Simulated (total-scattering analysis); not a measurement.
# Pair distribution function of aqueous CoI₂, 3.0 mol/kg

The sample is aqueous CoI₂, 3.0 mol/kg at 300 K, 948 atoms in a periodic box. The method: classical molecular dynamics, divalent ions of Li, Roberts, Chakravorty and Merz (J. Chem. Theory Comput. 9, 2733 (2013)); Joung-Cheatham ions (J. Phys. Chem. B 112, 9020 (2008)); SPC/E water (Berendsen, Grigera and Straatsma, J. Phys. Chem. 91, 6269 (1987)). The density is 1.59 g/cm³. All curves are averages over 12.5 ps.

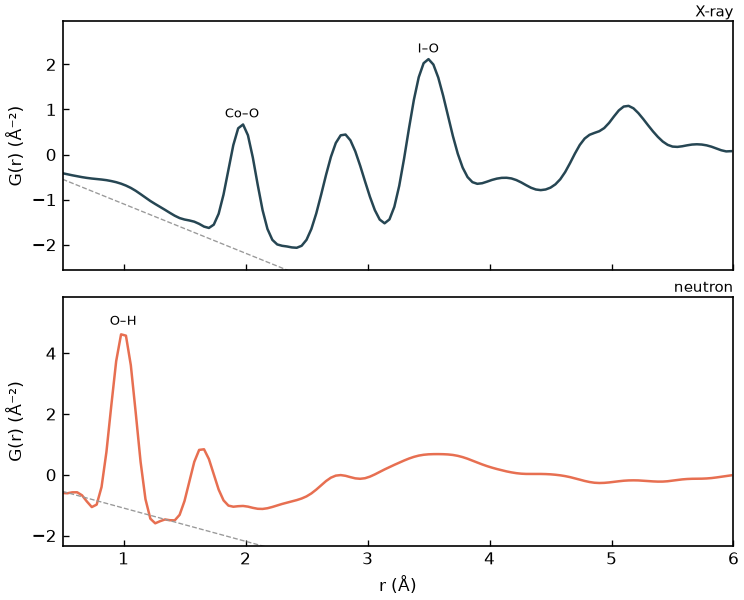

In the X-ray curve the peak at 1.97 Å comes mainly from Co–O pairs and that at 3.50 Å from I–O pairs. In the neutron curve the peak at 1.00 Å comes mainly from O–H pairs. X-rays bring out I–O (31 % of their weight at Q = 0, 2 % for neutrons), neutrons H–H (45 % against 1 %). Hydrogen is taken as deuterium. The dashed line is −4πρ₀r, with 0.0871 atoms per Å³; G(r) runs along it at small r, where there are no pairs. The curves include the broadening of a measurement up to Q = 25 Å⁻¹ with a Lorch window.

Run time: 64 s on 1 thread of Arm Neoverse V2, shared host (LAMMPS, dynamics of 21800 steps in all, Co4H150I8O75, 948 atoms).
